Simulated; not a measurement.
# TiO2: Ga on a Ti site, part 3 of 3

Aim: put Ga on a Ti site into a supercell of TiO2, relax it, and see where its spin, its levels and any extra charge sit.

DFT PBE, scalar-relativistic, plane waves, PAW.

**5. Energy-resolved densities of the defect cell**

Contents of input.yaml:

```yaml
crystal:
  lattice:
    - [-4.5922, -4.5922, 2.9574]
    - [-4.5922, 4.5922, 2.9574]
    - [-9.1844, 0.0, -5.9148]
  atoms:
    - { symbol: Ga, position: [-0.0006549888, 0.0011304453, -0.0001304431] }
    - { symbol: Ti, position: [0.2564645215, 0.2613663906, 0.7495903174] }
    - { symbol: Ti, position: [0.5056538529, 0.498106291, 0.0011872075] }
    - { symbol: Ti, position: [0.4921690014, 0.4959085523, 0.4982906933] }
    - { symbol: Ti, position: [0.7474020893, 0.7369982039, 0.2439826229] }
    - { symbol: Ti, position: [0.7505505594, 0.7495559644, 0.7514711123] }
    - { symbol: Ti, position: [0.0018447722, -0.0017719032, 0.5002959941] }
    - { symbol: Ti, position: [0.2553084154, 0.2505810526, 0.2520939649] }
    - { symbol: Ti, position: [0.0074567263, 0.4945487977, 5.5489e-06] }
    - { symbol: Ti, position: [0.2447726816, 0.764217969, 0.755616979] }
    - { symbol: Ti, position: [0.5045311545, -0.0117486418, 0.4989461743] }
    - { symbol: Ti, position: [0.4979031015, 0.002119961, -0.0008036065] }
    - { symbol: Ti, position: [0.7595197661, 0.2463426414, 0.7522272597] }
    - { symbol: Ti, position: [0.7573796491, 0.2350827153, 0.2463774029] }
    - { symbol: Ti, position: [-0.0094200359, 0.5004741316, 0.4993760781] }
    - { symbol: Ti, position: [0.2431474441, 0.7534265578, 0.2478044985] }
    - { symbol: O, position: [0.7696662399, 0.0765764999, 0.9246308818] }
    - { symbol: O, position: [0.0216563858, 0.3271210149, 0.6740957861] }
    - { symbol: O, position: [0.2726221619, 0.5772938577, 0.9240611343] }
    - { symbol: O, position: [0.2708949383, 0.5766693612, 0.4235752052] }
    - { symbol: O, position: [0.5199989316, 0.8253770125, 0.1747053135] }
    - { symbol: O, position: [0.5226809041, 0.8262241934, 0.6741725916] }
    - { symbol: O, position: [0.7718564126, 0.0753336069, 0.4255123499] }
    - { symbol: O, position: [0.0220626063, 0.324242306, 0.1749097927] }
    - { symbol: O, position: [0.1756818558, 0.9797584109, 0.8234950928] }
    - { symbol: O, position: [0.4228209283, 0.228510259, 0.5770872126] }
    - { symbol: O, position: [0.6735207294, 0.4788368661, 0.8265466096] }
    - { symbol: O, position: [0.6732513169, 0.4763955863, 0.3268784311] }
    - { symbol: O, position: [0.9236865567, 0.7237801396, 0.0771342559] }
    - { symbol: O, position: [0.9240241334, 0.7281769827, 0.5765576051] }
    - { symbol: O, position: [0.1729137174, 0.9785202371, 0.3266755664] }
    - { symbol: O, position: [0.4229172355, 0.2287145528, 0.0770948612] }
    - { symbol: O, position: [0.9770992745, 0.6760542484, 0.8262921564] }
    - { symbol: O, position: [0.2272177007, 0.9251915076, 0.5755279541] }
    - { symbol: O, position: [0.4761835938, 0.1748840198, 0.3271645462] }
    - { symbol: O, position: [0.4772828817, 0.1749110078, 0.8272057548] }
    - { symbol: O, position: [0.7276856063, 0.4243836926, 0.5769484112] }
    - { symbol: O, position: [0.7272001432, 0.4230583374, 0.0766896333] }
    - { symbol: O, position: [0.9759330565, 0.6748141438, 0.3263783372] }
    - { symbol: O, position: [0.2282528264, 0.9249596849, 0.0766087481] }
    - { symbol: O, position: [0.0755486212, 0.2770863518, 0.9231416496] }
    - { symbol: O, position: [0.3262613338, 0.5236850327, 0.6731708199] }
    - { symbol: O, position: [0.5755523133, 0.7718137159, 0.9245892373] }
    - { symbol: O, position: [0.5755438812, 0.7729587193, 0.4237414775] }
    - { symbol: O, position: [0.8222041099, 0.0204986097, 0.1774614785] }
    - { symbol: O, position: [0.825295214, 0.022257341, 0.6744458377] }
    - { symbol: O, position: [0.0745362688, 0.2728633476, 0.4242852873] }
    - { symbol: O, position: [0.3245471343, 0.5224991758, 0.1742712833] }
magnetization:
  spin_polarized: true
basis:
  ecutwfc: 420
  fft_grid_basis: typed
kpoints:
  mp_grid: { grid: [2, 2, 1] }
hamiltonian:
  xc: pbe
  pseudopotentials: { kind: paw }
scf:
  occupations: { method: gaussian, width: 0.05 }
  n_extra_bands: 18
output:
  forces: true
  stress: false
  eigenvalues: true
  bader: false
  write_density: false
  volumetric_format: npy
  populations: true
  band_densities:
    - { e_range: [-0.25, 0.25] }
    - { e_range: [-1.2, 0.0] }
    - { e_range: [0.0, 1.2] }
  dos:
    e_range: [-30, 8]
    de: 0.02
    method: { smearing: { sigma: 0.03, scheme: gaussian } }
    projected: { site_lists: { Ga: [Ga], O: [O], Ti: [Ti] } }
checkpoint:
  read: start.run
  write: ck
  compress: false
  write_wavefunctions: false
  write_every: 100000
```

Command:

```
> dft run input.yaml --threads 4 --pin off --max-ram 10240MiB --backend cpu --events-out ev --progress --plain --runs-dir out
```

What it wrote (excerpt; [...] marks lines left out):

```text
Warning: checkpoint.read: spin seed differs: saved 799dabc82c81…, current 083a080d8c0e…; the loaded state replaces the seed-built initial guess (but the starting_ns of a DFT+U solve that opens without the state's occupation matrices), so the run may converge into the producing seed's [...]
Warning: RAYON_NUM_THREADS=4 ignored (pool sized by the plan → 4); use --threads N
scf.n_extra_bands = 18 over 193 filled bands (N_el = 385.0): the run solves 211 bands
[...]
Pseudopotentials: kind: paw
Pseudopotential: Ga, paw, valence charge 13, recommended cutoff 420 eV (normal), Ga.paw
[...]
    40      O      6.6265     0.0000
    41      O      6.6289     0.0000
    42      O      6.6353     0.0000
    43      O      6.6424     0.0000
    44      O      6.6101     0.0000
    45      O      6.6376     0.0000
    46      O      6.6366     0.0000
    47      O      6.6374     0.0000
  spilling = 0.003272 (of n_electrons = 385.000000)
--- Band densities, each state counted as filled ---
  window                                       electrons  max residual (eV)  cut levels
  e_range: [-0.25, 0.25]             2.500000 + 2.500000             2.6e-6           0
  e_range: [-1.2, 0]               21.250000 + 21.250000             3.4e-6           0
  e_range: [0, 1.2]                  0.250000 + 0.250000             1.6e-6           0
```

It took 1.8 min on 4 threads of Intel Xeon Platinum 8259CL at 2.50GHz (Skylake/Cascade Lake), shared host; peak memory 3 GiB.

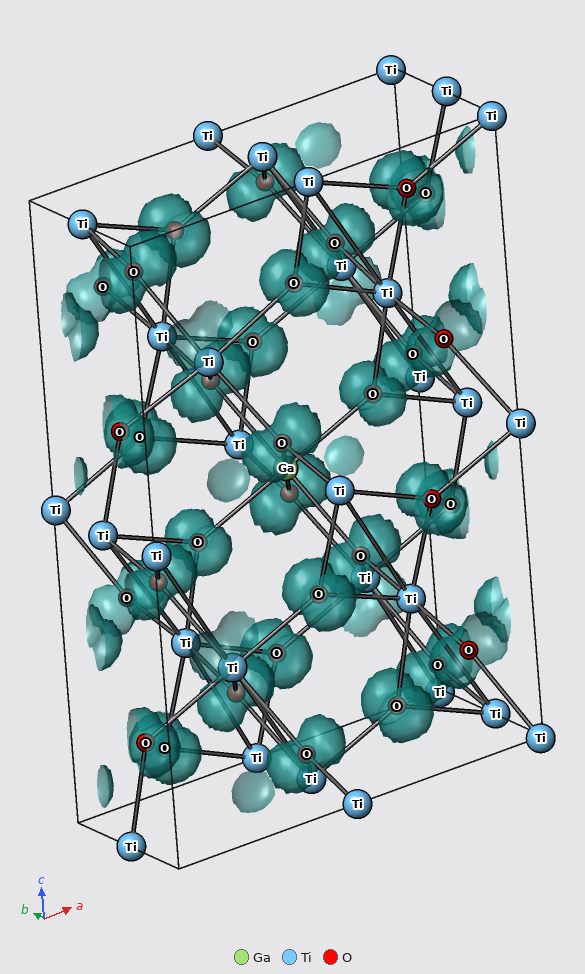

Density of the Kohn–Sham states between −0.25 and +0.25 eV from the Fermi level, scaled to one electron: teal surface at 0.01 1/Å³, in the supercell (defect at the centre) seen slightly off an axis.

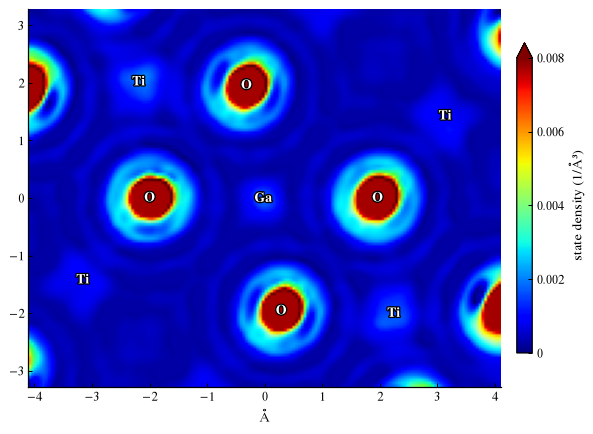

Also shown: a map on a plane through the defect site (centre) and two of its neighbours.

> Is this a localised defect state, and where does it sit?

- The state is spread through the supercell, as for a shallow or band-like state: about 20 % lies on the atoms within 3.2 Å of the site, which are 20 % of all atoms.
- Its character is O 2p (over 95 %).
- The perfect supercell's gap is 1.9 eV at this level.

**6. The defect with charge -1**

Edit input.yaml of step 5 so:

```diff
@@ -6,3 +6,3 @@
   atoms:
-    - { symbol: Ga, position: [-0.0006549888, 0.0011304453, -0.0001304431] }
+    - { symbol: Ga, position: [-0.0006549888, 0.0011304453, -0.0001304431], spin: 0.2 }
     - { symbol: Ti, position: [0.2564645215, 0.2613663906, 0.7495903174] }
@@ -22,3 +22,3 @@
     - { symbol: Ti, position: [0.2431474441, 0.7534265578, 0.2478044985] }
-    - { symbol: O, position: [0.7696662399, 0.0765764999, 0.9246308818] }
+    - { symbol: O, position: [0.7696662399, 0.0765764999, 0.9246308818], spin: 0.2 }
     - { symbol: O, position: [0.0216563858, 0.3271210149, 0.6740957861] }
@@ -30,3 +30,3 @@
     - { symbol: O, position: [0.0220626063, 0.324242306, 0.1749097927] }
-    - { symbol: O, position: [0.1756818558, 0.9797584109, 0.8234950928] }
+    - { symbol: O, position: [0.1756818558, 0.9797584109, 0.8234950928], spin: 0.2 }
     - { symbol: O, position: [0.4228209283, 0.228510259, 0.5770872126] }
@@ -34,3 +34,3 @@
     - { symbol: O, position: [0.6732513169, 0.4763955863, 0.3268784311] }
-    - { symbol: O, position: [0.9236865567, 0.7237801396, 0.0771342559] }
+    - { symbol: O, position: [0.9236865567, 0.7237801396, 0.0771342559], spin: 0.2 }
     - { symbol: O, position: [0.9240241334, 0.7281769827, 0.5765576051] }
@@ -45,4 +45,4 @@
     - { symbol: O, position: [0.9759330565, 0.6748141438, 0.3263783372] }
-    - { symbol: O, position: [0.2282528264, 0.9249596849, 0.0766087481] }
-    - { symbol: O, position: [0.0755486212, 0.2770863518, 0.9231416496] }
+    - { symbol: O, position: [0.2282528264, 0.9249596849, 0.0766087481], spin: 0.2 }
+    - { symbol: O, position: [0.0755486212, 0.2770863518, 0.9231416496], spin: 0.2 }
     - { symbol: O, position: [0.3262613338, 0.5236850327, 0.6731708199] }
@@ -50,3 +50,3 @@
     - { symbol: O, position: [0.5755438812, 0.7729587193, 0.4237414775] }
-    - { symbol: O, position: [0.8222041099, 0.0204986097, 0.1774614785] }
+    - { symbol: O, position: [0.8222041099, 0.0204986097, 0.1774614785], spin: 0.2 }
     - { symbol: O, position: [0.825295214, 0.022257341, 0.6744458377] }
@@ -56,2 +56,3 @@
   spin_polarized: true
+total_charge: -1
 basis:
@@ -66,3 +67,2 @@
   occupations: { method: gaussian, width: 0.05 }
-  n_extra_bands: 18
 output:
@@ -71,20 +71,5 @@
   eigenvalues: true
-  bader: false
-  write_density: false
+  bader: true
+  write_density: true
   volumetric_format: npy
   populations: true
-  band_densities:
-    - { e_range: [-0.25, 0.25] }
-    - { e_range: [-1.2, 0.0] }
-    - { e_range: [0.0, 1.2] }
-  dos:
-    e_range: [-30, 8]
-    de: 0.02
-    method: { smearing: { sigma: 0.03, scheme: gaussian } }
-    projected: { site_lists: { Ga: [Ga], O: [O], Ti: [Ti] } }
-checkpoint:
-  read: start.run
-  write: ck
-  compress: false
-  write_wavefunctions: false
-  write_every: 100000
```

Command:

```
> dft run input.yaml --threads 4 --pin off --max-ram 10240MiB --backend cpu --events-out ev --progress --plain --runs-dir out
```

What it wrote (excerpt; [...] marks lines left out):

```text
Warning: RAYON_NUM_THREADS=4 ignored (pool sized by the plan → 4); use --threads N
[...]
[... 5 set-up lines as earlier in the session ...]
[...]
Crystal: 48 atoms, lattice volume = 498.932 Å³
Basis set: ecut = 420 eV, 9765 PW (Γ), exchange–correlation on 96×96×150 points (8 copies of the dense FFT grid, shifted against one another)
[...]
WARN: the starting moments were not kept: the SCF closed with an absolute magnetisation of 1.1e-5 μB, where they sum to 1.4 μB in size (7 sites). That is at most 0.1 of that sum. Measured as dr2_m measures the in/out step, that magnetisation stands 7.7e-12 eV from none, at or under the [...]
    34      O     -1.1570     0.0019     0.0000
    35      O     -1.1537     0.0020     0.0000
    36      O     -1.1493     0.0019     0.0000
    37      O     -1.1593     0.0019     0.0000
    38      O     -1.1518     0.0020     0.0000
    39      O     -1.1497     0.0037     0.0000
    40      O     -1.1736     0.0037     0.0000
    41      O     -1.1393     0.0022     0.0000
    42      O     -1.1530     0.0019     0.0000
    43      O     -1.1541     0.0019     0.0000
    44      O     -1.1577     0.0041     0.0000
    45      O     -1.1557     0.0019     0.0000
    46      O     -1.1538     0.0019     0.0000
    47      O     -1.1538     0.0019     0.0000
  estimated error of the sums over rays = 5.9e-4 e
```

Run time: 3.7 min. Hardware: 4 threads of Intel Xeon Platinum 8259CL at 2.50GHz (Skylake/Cascade Lake), shared host; peak memory 2.7 GiB.

**7. Summary of results**

This closing draws on all 3 parts.

| quantity | value |
| --- | --- |
| gap of the perfect supercell on its mesh | 1.89 eV |
| neutral defect | moment 0.00 μB, largest force 0.04 eV/Å |
| charge -1 | moment 0.00 μB, largest force 0.14 eV/Å |

What this shows: The state is spread through the supercell, as for a shallow or band-like state: about 20 % lies on the atoms within 3.2 Å of the site, which are 20 % of all atoms. Its character is O 2p (over 95 %). The supercell is small: defect states overlap with their copies. A semilocal functional narrows the host's gap and tends to spread defect states.
